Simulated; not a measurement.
# SiCO (triplet): wB97M-V, B2PLYP, RPA-PBE over vertical spin and charge gaps and displaced geometries, cc-pVDZ

Aim: run SiCO (triplet) with these functionals over vertical spin and charge gaps and displaced geometries, and hold them against the top wave-function level at the same points.

Computed with an electronic-structure code, Gaussian basis. Level: cc-pVDZ, all electrons in the functionals, frozen cores in the correlation of double hybrids and RPA.

The runs, in order: wB97M-V, B2PLYP, RPA-PBE, at charge 0, triplet; charge 0, singlet; charge 0, quintet; charge 1, doublet; charge 1, quartet; displaced geometry v1; displaced geometry v2.

25 further runs of the same task are left out: 3 for a known fault of the program, 8 that didn't finish, 14 set aside as unsound or not needed.

## (1) The system

The geometry is a PBE0/def2-TZVP stationary point (not a proven minimum).

3 atoms, charge 0, spin multiplicity 3.

Atoms are counted from 1 here; the program's logs count them from 0.

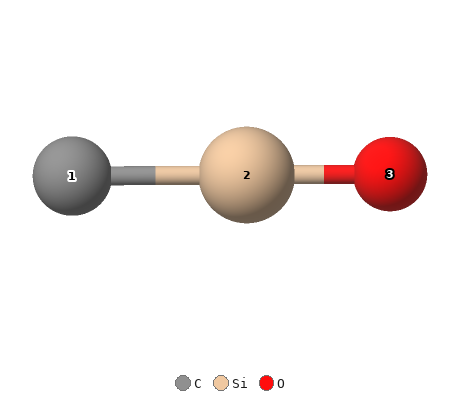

The structure; carbon grey, silicon light orange, oxygen red; atoms are numbered from 1 in the order of the file.

No dispersion term is added; wB97M-V holds VV10 nonlocal correlation.

The geometry shown and the zero of energy belong to the point charge 0, triplet. The yardstick, UCCSD(T), and other wave-function levels (R restricted, U unrestricted, valence and pair active spaces) come from earlier runs.

## (2) wB97M-V, charge 0, triplet

in.yaml reads:

```yaml
crystal:
  periodic: [false, false, false]
  atoms:
    - {symbol: C, position_ang: [0.000000, 0.000000, 1.727200]}
    - {symbol: Si, position_ang: [0.000000, 0.000000, -0.108700]}
    - {symbol: O, position_ang: [0.000000, 0.000000, -1.618500]}
basis:
  gaussian: {orbitals: cc-pVDZ}
magnetization: {spin_polarized: true, initial_magnetization: 2}
hamiltonian: {xc: {name: wB97M-V}}
output: {orbitals: {seedname: orbitals}}
```

Command:

```sh
dft run in.yaml --threads 1 --pin off --events-out ev --progress --plain --max-ram 2393MiB
```

Output, shortened:

```text
Functional definition: wB97M-V
  name "wB97M-V"
  cite "Mardirossian & Head-Gordon, J. Chem. Phys. 144, 214110 (2016) doi:10.1063/1.4952647"
  cite "Becke, J. Chem. Phys. 107, 8554 (1997) doi:10.1063/1.475007"
  cite "Vydrov & Van Voorhis, J. Chem. Phys. 133, 244103 (2010) doi:10.1063/1.3521275"
  # Of w^i u^j: cxij and so on, Table III.
[...]
  gx(w, u) = 1 - cx + cx01*u + cx10*w
  gss(w, u) = css00 + css04*u^4 + css10*w + css20*w^2 + css43*w^4*u^3
  gos(w, u) = cos00 + cos10*w + (cos20 + cos21*u)*w^2 + (cos60 + cos61*u)*w^6
[...]
      + integral(e_c_pw_mod_opposite_spin*gos(b97_w_opposite, b97_u_opposite)) + vv10(b, c)
447 factors; integrals over basis functions are off by at most 7.6e-4 eV
127 factors; integrals over basis functions are off by at most 1.7e-5 eV
[...]
mean field -10954.65179441 eV, -402.5760281148 hartree, gradient 5.2e-5 eV, S^2 2.012522; 0 other end points of the search recorded, 0 dependent functions left out
reference -10954.65182367 eV, -402.5760291902 hartree; 15, 13 occupied and 31, 33 virtual orbitals, 447 factors
Total energy: -10954.65182367 eV, -402.5760291902 hartree
```

It took 6.5 s on 1 thread of Arm Neoverse V2, shared host.

From the report: ⟨S²⟩ of the determinant 2.013 (pure triplet: 2.00).

## (3) wB97M-V, charge 0, singlet

Changes to in.yaml since step 2:

```diff
@@ -8,3 +8,3 @@
   gaussian: {orbitals: cc-pVDZ}
-magnetization: {spin_polarized: true, initial_magnetization: 2}
+magnetization: {spin_polarized: true, initial_magnetization: 0}
 hamiltonian: {xc: {name: wB97M-V}}
```

The command is unchanged.

Output, shortened:

```text
Functional definition: wB97M-V
  name "wB97M-V"
  cite "Mardirossian & Head-Gordon, J. Chem. Phys. 144, 214110 (2016) doi:10.1063/1.4952647"
  cite "Becke, J. Chem. Phys. 107, 8554 (1997) doi:10.1063/1.475007"
  cite "Vydrov & Van Voorhis, J. Chem. Phys. 133, 244103 (2010) doi:10.1063/1.3521275"
  # Of w^i u^j: cxij and so on, Table III.
[...]
  gx(w, u) = 1 - cx + cx01*u + cx10*w
  gss(w, u) = css00 + css04*u^4 + css10*w + css20*w^2 + css43*w^4*u^3
  gos(w, u) = cos00 + cos10*w + (cos20 + cos21*u)*w^2 + (cos60 + cos61*u)*w^6
[...]
      + integral(e_c_pw_mod_opposite_spin*gos(b97_w_opposite, b97_u_opposite)) + vv10(b, c)
447 factors; integrals over basis functions are off by at most 7.6e-4 eV
127 factors; integrals over basis functions are off by at most 1.7e-5 eV
[...]
mean field -10954.13124359 eV, -402.5568982250 hartree, gradient 6.5e-5 eV, S^2 1.004012; 5 other end points of the search recorded, 0 dependent functions left out
reference -10954.13127289 eV, -402.5568993019 hartree; 14, 14 occupied and 32, 32 virtual orbitals, 447 factors
Total energy: -10954.13127289 eV, -402.5568993019 hartree
```

It took 16 s on 1 thread of Arm Neoverse V2, shared host.

From the report: ⟨S²⟩ of the determinant 1.004 (pure singlet: 0.00). The determinant is far from a pure spin state, so its energy mixes those of several spin states (harmless only where they are near-degenerate, as at dissociation).

From charge 0, triplet: +12.0 kcal/mol.

## (4) wB97M-V, charge 0, quintet

Changes to in.yaml since step 3:

```diff
@@ -8,4 +8,4 @@
   gaussian: {orbitals: cc-pVDZ}
-magnetization: {spin_polarized: true, initial_magnetization: 0}
+magnetization: {spin_polarized: true, initial_magnetization: 4}
 hamiltonian: {xc: {name: wB97M-V}}
-output: {orbitals: {seedname: orbitals}}
+output: {forces: true, orbitals: {seedname: orbitals}}
```

The command is unchanged.

Output, shortened:

```text
Functional definition: wB97M-V
  name "wB97M-V"
  cite "Mardirossian & Head-Gordon, J. Chem. Phys. 144, 214110 (2016) doi:10.1063/1.4952647"
  cite "Becke, J. Chem. Phys. 107, 8554 (1997) doi:10.1063/1.475007"
  cite "Vydrov & Van Voorhis, J. Chem. Phys. 133, 244103 (2010) doi:10.1063/1.3521275"
  # Of w^i u^j: cxij and so on, Table III.
[...]
  gx(w, u) = 1 - cx + cx01*u + cx10*w
  gss(w, u) = css00 + css04*u^4 + css10*w + css20*w^2 + css43*w^4*u^3
  gos(w, u) = cos00 + cos10*w + (cos20 + cos21*u)*w^2 + (cos60 + cos61*u)*w^6
[...]
      + integral(e_c_pw_mod_opposite_spin*gos(b97_w_opposite, b97_u_opposite)) + vv10(b, c)
447 factors; integrals over basis functions are off by at most 7.6e-4 eV
127 factors; integrals over basis functions are off by at most 1.7e-5 eV
[...]
mean field -10951.40322632 eV, -402.4566454394 hartree, gradient 7.5e-5 eV, S^2 6.003576; 0 other end points of the search recorded, 0 dependent functions left out
[...]
reference -10951.40325480 eV, -402.4566464863 hartree; 16, 12 occupied and 30, 34 virtual orbitals, 447 factors
Total energy: -10951.40325480 eV, -402.4566464863 hartree
Atom 0 at     0.000000     0.000000     1.727200 Å, force    -0.000000     0.000000     1.435491 eV/Å
Atom 1 at     0.000000     0.000000    -0.108700 Å, force     0.000000     0.000000     1.431583 eV/Å
Atom 2 at     0.000000     0.000000    -1.618500 Å, force    -0.000000     0.000000    -2.867074 eV/Å
Dipole moment:     0.000000     0.000000     0.608788 e Å
```

Wall time 7 s (1 thread of Arm Neoverse V2, shared host).

From the report: ⟨S²⟩ of the determinant 6.004 (pure quintet: 6.00).

From charge 0, triplet: +74.9 kcal/mol.

## (5) wB97M-V, charge 1, doublet

Changes to in.yaml since step 4:

```diff
@@ -8,4 +8,5 @@
   gaussian: {orbitals: cc-pVDZ}
-magnetization: {spin_polarized: true, initial_magnetization: 4}
+total_charge: 1
+magnetization: {spin_polarized: true, initial_magnetization: 1}
 hamiltonian: {xc: {name: wB97M-V}}
-output: {forces: true, orbitals: {seedname: orbitals}}
+output: {orbitals: {seedname: orbitals}}
```

Same command.

Output, shortened:

```text
Functional definition: wB97M-V
  name "wB97M-V"
  cite "Mardirossian & Head-Gordon, J. Chem. Phys. 144, 214110 (2016) doi:10.1063/1.4952647"
  cite "Becke, J. Chem. Phys. 107, 8554 (1997) doi:10.1063/1.475007"
  cite "Vydrov & Van Voorhis, J. Chem. Phys. 133, 244103 (2010) doi:10.1063/1.3521275"
  # Of w^i u^j: cxij and so on, Table III.
[...]
  gx(w, u) = 1 - cx + cx01*u + cx10*w
  gss(w, u) = css00 + css04*u^4 + css10*w + css20*w^2 + css43*w^4*u^3
  gos(w, u) = cos00 + cos10*w + (cos20 + cos21*u)*w^2 + (cos60 + cos61*u)*w^6
[...]
      + integral(e_c_pw_mod_opposite_spin*gos(b97_w_opposite, b97_u_opposite)) + vv10(b, c)
447 factors; integrals over basis functions are off by at most 7.6e-4 eV
127 factors; integrals over basis functions are off by at most 1.7e-5 eV
[...]
mean field -10944.05383859 eV, -402.1865604221 hartree, gradient 5.7e-6 eV, S^2 0.755582; 1 other end points of the search recorded, 0 dependent functions left out
reference -10944.05386809 eV, -402.1865615063 hartree; 14, 13 occupied and 32, 33 virtual orbitals, 447 factors
Total energy: -10944.05386809 eV, -402.1865615063 hartree
```

Wall time 12 s (1 thread of Arm Neoverse V2, shared host).

From the report: ⟨S²⟩ of the determinant 0.756 (pure doublet: 0.75).

From charge 0, triplet: +244.4 kcal/mol.

## (6) wB97M-V, charge 1, quartet

Changes to in.yaml since step 5:

```diff
@@ -9,3 +9,3 @@
 total_charge: 1
-magnetization: {spin_polarized: true, initial_magnetization: 1}
+magnetization: {spin_polarized: true, initial_magnetization: 3}
 hamiltonian: {xc: {name: wB97M-V}}
```

Same command.

Output, shortened:

```text
Functional definition: wB97M-V
  name "wB97M-V"
  cite "Mardirossian & Head-Gordon, J. Chem. Phys. 144, 214110 (2016) doi:10.1063/1.4952647"
  cite "Becke, J. Chem. Phys. 107, 8554 (1997) doi:10.1063/1.475007"
  cite "Vydrov & Van Voorhis, J. Chem. Phys. 133, 244103 (2010) doi:10.1063/1.3521275"
  # Of w^i u^j: cxij and so on, Table III.
[...]
  gx(w, u) = 1 - cx + cx01*u + cx10*w
  gss(w, u) = css00 + css04*u^4 + css10*w + css20*w^2 + css43*w^4*u^3
  gos(w, u) = cos00 + cos10*w + (cos20 + cos21*u)*w^2 + (cos60 + cos61*u)*w^6
[...]
      + integral(e_c_pw_mod_opposite_spin*gos(b97_w_opposite, b97_u_opposite)) + vv10(b, c)
447 factors; integrals over basis functions are off by at most 7.6e-4 eV
127 factors; integrals over basis functions are off by at most 1.7e-5 eV
[...]
mean field -10944.09283607 eV, -402.1879935531 hartree, gradient 3.4e-5 eV, S^2 3.758178; 0 other end points of the search recorded, 0 dependent functions left out
reference -10944.09286507 eV, -402.1879946186 hartree; 15, 12 occupied and 31, 34 virtual orbitals, 447 factors
Total energy: -10944.09286507 eV, -402.1879946186 hartree
```

It took 6 s on 1 thread of Arm Neoverse V2, shared host.

From the report: ⟨S²⟩ of the determinant 3.758 (pure quartet: 3.75).

From charge 0, triplet: +243.5 kcal/mol.

## (7) wB97M-V, displaced geometry v1

in.yaml reads:

```yaml
crystal:
  periodic: [false, false, false]
  atoms:
    - {symbol: C, position_ang: [-0.015433, -0.009008, 1.748840]}
    - {symbol: Si, position_ang: [-0.016266, -0.025151, -0.098213]}
    - {symbol: O, position_ang: [0.031698, 0.034159, -1.650627]}
basis:
  gaussian: {orbitals: cc-pVDZ}
magnetization: {spin_polarized: true, initial_magnetization: 2}
hamiltonian: {xc: {name: wB97M-V}}
output: {orbitals: {seedname: orbitals}}
```

The command is unchanged.

Output, shortened:

```text
Functional definition: wB97M-V
  name "wB97M-V"
  cite "Mardirossian & Head-Gordon, J. Chem. Phys. 144, 214110 (2016) doi:10.1063/1.4952647"
  cite "Becke, J. Chem. Phys. 107, 8554 (1997) doi:10.1063/1.475007"
  cite "Vydrov & Van Voorhis, J. Chem. Phys. 133, 244103 (2010) doi:10.1063/1.3521275"
  # Of w^i u^j: cxij and so on, Table III.
[...]
  gx(w, u) = 1 - cx + cx01*u + cx10*w
  gss(w, u) = css00 + css04*u^4 + css10*w + css20*w^2 + css43*w^4*u^3
  gos(w, u) = cos00 + cos10*w + (cos20 + cos21*u)*w^2 + (cos60 + cos61*u)*w^6
[...]
      + integral(e_c_pw_mod_opposite_spin*gos(b97_w_opposite, b97_u_opposite)) + vv10(b, c)
447 factors; integrals over basis functions are off by at most 7.6e-4 eV
127 factors; integrals over basis functions are off by at most 1.8e-5 eV
[...]
mean field -10954.65619694 eV, -402.5761899050 hartree, gradient 6.8e-5 eV, S^2 2.014470; 0 other end points of the search recorded, 0 dependent functions left out
reference -10954.65622612 eV, -402.5761909772 hartree; 15, 13 occupied and 31, 33 virtual orbitals, 447 factors
Total energy: -10954.65622612 eV, -402.5761909772 hartree
```

It took 6.5 s on 1 thread of Arm Neoverse V2, shared host.

From the report: ⟨S²⟩ of the determinant 2.014 (pure triplet: 2.00).

From charge 0, triplet: -0.1 kcal/mol.

## (8) wB97M-V, displaced geometry v2

in.yaml reads:

```yaml
crystal:
  periodic: [false, false, false]
  atoms:
    - {symbol: C, position_ang: [0.084376, 0.005225, 1.722198]}
    - {symbol: Si, position_ang: [-0.080498, 0.013599, -0.102109]}
    - {symbol: O, position_ang: [-0.003878, -0.018825, -1.620089]}
basis:
  gaussian: {orbitals: cc-pVDZ}
magnetization: {spin_polarized: true, initial_magnetization: 2}
hamiltonian: {xc: {name: wB97M-V}}
output: {forces: true, orbitals: {seedname: orbitals}}
```

The command is unchanged.

Output, shortened:

```text
Functional definition: wB97M-V
  name "wB97M-V"
  cite "Mardirossian & Head-Gordon, J. Chem. Phys. 144, 214110 (2016) doi:10.1063/1.4952647"
  cite "Becke, J. Chem. Phys. 107, 8554 (1997) doi:10.1063/1.475007"
  cite "Vydrov & Van Voorhis, J. Chem. Phys. 133, 244103 (2010) doi:10.1063/1.3521275"
  # Of w^i u^j: cxij and so on, Table III.
[...]
  gx(w, u) = 1 - cx + cx01*u + cx10*w
  gss(w, u) = css00 + css04*u^4 + css10*w + css20*w^2 + css43*w^4*u^3
  gos(w, u) = cos00 + cos10*w + (cos20 + cos21*u)*w^2 + (cos60 + cos61*u)*w^6
[...]
      + integral(e_c_pw_mod_opposite_spin*gos(b97_w_opposite, b97_u_opposite)) + vv10(b, c)
447 factors; integrals over basis functions are off by at most 7.6e-4 eV
127 factors; integrals over basis functions are off by at most 1.6e-5 eV
[...]
mean field -10954.65158596 eV, -402.5760204546 hartree, gradient 6.0e-5 eV, S^2 2.013249; 0 other end points of the search recorded, 0 dependent functions left out
[...]
reference -10954.65161511 eV, -402.5760215257 hartree; 15, 13 occupied and 31, 33 virtual orbitals, 447 factors
Total energy: -10954.65161511 eV, -402.5760215257 hartree
Atom 0 at     0.084376     0.005225     1.722198 Å, force    -0.040279     0.012162     0.393096 eV/Å
Atom 1 at    -0.080498     0.013599    -0.102109 Å, force     0.092206    -0.012370     0.382874 eV/Å
Atom 2 at    -0.003878    -0.018825    -1.620089 Å, force    -0.051927     0.000208    -0.775970 eV/Å
Dipole moment:    -0.088504     0.017511     0.099920 e Å
```

Run time: 8 s. Hardware: 1 thread of Arm Neoverse V2, shared host.

From the report: ⟨S²⟩ of the determinant 2.013 (pure triplet: 2.00).

From charge 0, triplet: 0.0 kcal/mol.

## (9) B2PLYP, charge 0, triplet

in.yaml reads:

```yaml
crystal:
  periodic: [false, false, false]
  atoms:
    - {symbol: C, position_ang: [0.000000, 0.000000, 1.727200]}
    - {symbol: Si, position_ang: [0.000000, 0.000000, -0.108700]}
    - {symbol: O, position_ang: [0.000000, 0.000000, -1.618500]}
basis:
  gaussian: {orbitals: cc-pVDZ}
magnetization: {spin_polarized: true, initial_magnetization: 2}
hamiltonian: {xc: {name: B2PLYP}}
correlation: {electrons: outside_noble_gas}
```

Same command.

Output, shortened:

```text
Functional definition: B2PLYP
  name "B2PLYP"
  cite "Grimme, J. Chem. Phys. 124, 034108 (2006) doi:10.1063/1.2148954"
  cite "Becke, Phys. Rev. A 38, 3098 (1988) doi:10.1103/PhysRevA.38.3098"
  cite "Lee, Yang & Parr, Phys. Rev. B 37, 785 (1988) doi:10.1103/PhysRevB.37.785"
[...]
447 factors; integrals over basis functions are off by at most 7.6e-4 eV
[...]
mean field -10946.48664663 eV, -402.2759644686 hartree, gradient 6.2e-7 eV, S^2 2.011137; 1 other end points of the search recorded, 0 dependent functions left out
7 core orbitals not correlated: weight in the atoms' cores, before any rotation towards them, 1.000 or more for the frozen orbitals, at most 0.000 for the correlated occupied ones
reference -10946.48674989 eV, -402.2759682631 hartree; 8, 6 occupied and 31, 33 virtual orbitals, 447 factors
second order -12.83002994 eV of doubles, -0.00000000 eV of singles
Total energy: -10949.95085797 eV, -402.4032718872 hartree
```

Wall time 2.3 s (1 thread of Arm Neoverse V2, shared host).

From the report: ⟨S²⟩ of the determinant 2.011 (pure triplet: 2.00).

## (10) B2PLYP, charge 0, singlet

Changes to in.yaml since step 9:

```diff
@@ -8,3 +8,3 @@
   gaussian: {orbitals: cc-pVDZ}
-magnetization: {spin_polarized: true, initial_magnetization: 2}
+magnetization: {spin_polarized: true, initial_magnetization: 0}
 hamiltonian: {xc: {name: B2PLYP}}
```

Same command.

Output, shortened:

```text
Functional definition: B2PLYP
  name "B2PLYP"
  cite "Grimme, J. Chem. Phys. 124, 034108 (2006) doi:10.1063/1.2148954"
  cite "Becke, Phys. Rev. A 38, 3098 (1988) doi:10.1103/PhysRevA.38.3098"
  cite "Lee, Yang & Parr, Phys. Rev. B 37, 785 (1988) doi:10.1103/PhysRevB.37.785"
[...]
447 factors; integrals over basis functions are off by at most 7.6e-4 eV
[...]
mean field -10946.13355203 eV, -402.2629884813 hartree, gradient 1.5e-6 eV, S^2 1.008109; 7 other end points of the search recorded, 0 dependent functions left out
7 core orbitals not correlated: weight in the atoms' cores, before any rotation towards them, 1.000 or more for the frozen orbitals, at most 0.000 for the correlated occupied ones
reference -10946.13365497 eV, -402.2629922643 hartree; 7, 7 occupied and 32, 32 virtual orbitals, 447 factors
second order -12.89710503 eV of doubles, -0.00000000 eV of singles
Total energy: -10949.61587333 eV, -402.3909614286 hartree
```

Wall time 8.5 s (1 thread of Arm Neoverse V2, shared host).

From the report: ⟨S²⟩ of the determinant 1.008 (pure singlet: 0.00). The determinant is far from a pure spin state, so its energy mixes those of several spin states (harmless only where they are near-degenerate, as at dissociation).

From charge 0, triplet: +7.7 kcal/mol.

## (11) B2PLYP, charge 0, quintet

Changes to in.yaml since step 10:

```diff
@@ -8,3 +8,3 @@
   gaussian: {orbitals: cc-pVDZ}
-magnetization: {spin_polarized: true, initial_magnetization: 0}
+magnetization: {spin_polarized: true, initial_magnetization: 4}
 hamiltonian: {xc: {name: B2PLYP}}
```

Same command.

Output, shortened:

```text
Functional definition: B2PLYP
  name "B2PLYP"
  cite "Grimme, J. Chem. Phys. 124, 034108 (2006) doi:10.1063/1.2148954"
  cite "Becke, Phys. Rev. A 38, 3098 (1988) doi:10.1103/PhysRevA.38.3098"
  cite "Lee, Yang & Parr, Phys. Rev. B 37, 785 (1988) doi:10.1103/PhysRevB.37.785"
[...]
447 factors; integrals over basis functions are off by at most 7.6e-4 eV
[...]
mean field -10943.48988759 eV, -402.1658356049 hartree, gradient 5.7e-6 eV, S^2 6.007289; 4 other end points of the search recorded, 0 dependent functions left out
7 core orbitals not correlated: weight in the atoms' cores, before any rotation towards them, 1.000 or more for the frozen orbitals, at most 0.000 for the correlated occupied ones
reference -10943.48999082 eV, -402.1658393986 hartree; 9, 5 occupied and 30, 34 virtual orbitals, 447 factors
second order -11.90907484 eV of doubles, -0.00000000 eV of singles
Total energy: -10946.70544102 eV, -402.2840050142 hartree
```

It took 4.2 s on 1 thread of Arm Neoverse V2, shared host.

From the report: ⟨S²⟩ of the determinant 6.007 (pure quintet: 6.00).

From charge 0, triplet: +74.8 kcal/mol.

## (12) B2PLYP, charge 1, doublet

Changes to in.yaml since step 11:

```diff
@@ -8,3 +8,4 @@
   gaussian: {orbitals: cc-pVDZ}
-magnetization: {spin_polarized: true, initial_magnetization: 4}
+total_charge: 1
+magnetization: {spin_polarized: true, initial_magnetization: 1}
 hamiltonian: {xc: {name: B2PLYP}}
```

The command is unchanged.

Output, shortened:

```text
Functional definition: B2PLYP
  name "B2PLYP"
  cite "Grimme, J. Chem. Phys. 124, 034108 (2006) doi:10.1063/1.2148954"
  cite "Becke, Phys. Rev. A 38, 3098 (1988) doi:10.1103/PhysRevA.38.3098"
  cite "Lee, Yang & Parr, Phys. Rev. B 37, 785 (1988) doi:10.1103/PhysRevB.37.785"
[...]
447 factors; integrals over basis functions are off by at most 7.6e-4 eV
[...]
mean field -10936.20072726 eV, -401.8979639036 hartree, gradient 2.4e-6 eV, S^2 1.284434; 6 other end points of the search recorded, 0 dependent functions left out
7 core orbitals not correlated: weight in the atoms' cores, before any rotation towards them, 1.000 or more for the frozen orbitals, at most 0.000 for the correlated occupied ones
reference -10936.20084376 eV, -401.8979681849 hartree; 7, 6 occupied and 32, 33 virtual orbitals, 447 factors
second order -12.33175732 eV of doubles, -0.00000000 eV of singles
Total energy: -10939.53041823 eV, -402.0203277900 hartree
```

It took 8 s on 1 thread of Arm Neoverse V2, shared host.

From the report: ⟨S²⟩ of the determinant 1.284 (pure doublet: 0.75). The determinant is far from a pure spin state, so its energy mixes those of several spin states (harmless only where they are near-degenerate, as at dissociation).

From charge 0, triplet: +240.3 kcal/mol.

## (13) B2PLYP, charge 1, quartet

Changes to in.yaml since step 12:

```diff
@@ -9,3 +9,3 @@
 total_charge: 1
-magnetization: {spin_polarized: true, initial_magnetization: 1}
+magnetization: {spin_polarized: true, initial_magnetization: 3}
 hamiltonian: {xc: {name: B2PLYP}}
```

Launched as before.

Output, shortened:

```text
Functional definition: B2PLYP
  name "B2PLYP"
  cite "Grimme, J. Chem. Phys. 124, 034108 (2006) doi:10.1063/1.2148954"
  cite "Becke, Phys. Rev. A 38, 3098 (1988) doi:10.1103/PhysRevA.38.3098"
  cite "Lee, Yang & Parr, Phys. Rev. B 37, 785 (1988) doi:10.1103/PhysRevB.37.785"
[...]
447 factors; integrals over basis functions are off by at most 7.6e-4 eV
[...]
mean field -10936.37907755 eV, -401.9045181562 hartree, gradient 4.4e-6 eV, S^2 3.767079; 0 other end points of the search recorded, 0 dependent functions left out
7 core orbitals not correlated: weight in the atoms' cores, before any rotation towards them, 1.000 or more for the frozen orbitals, at most 0.000 for the correlated occupied ones
reference -10936.37919199 eV, -401.9045223615 hartree; 8, 5 occupied and 31, 34 virtual orbitals, 447 factors
second order -11.88689551 eV of doubles, -0.00000000 eV of singles
Total energy: -10939.58865378 eV, -402.0224679068 hartree
```

Wall time 2.5 s (1 thread of Arm Neoverse V2, shared host).

From the report: ⟨S²⟩ of the determinant 3.767 (pure quartet: 3.75).

From charge 0, triplet: +239.0 kcal/mol.

(Part 1 of 2 ends here.)
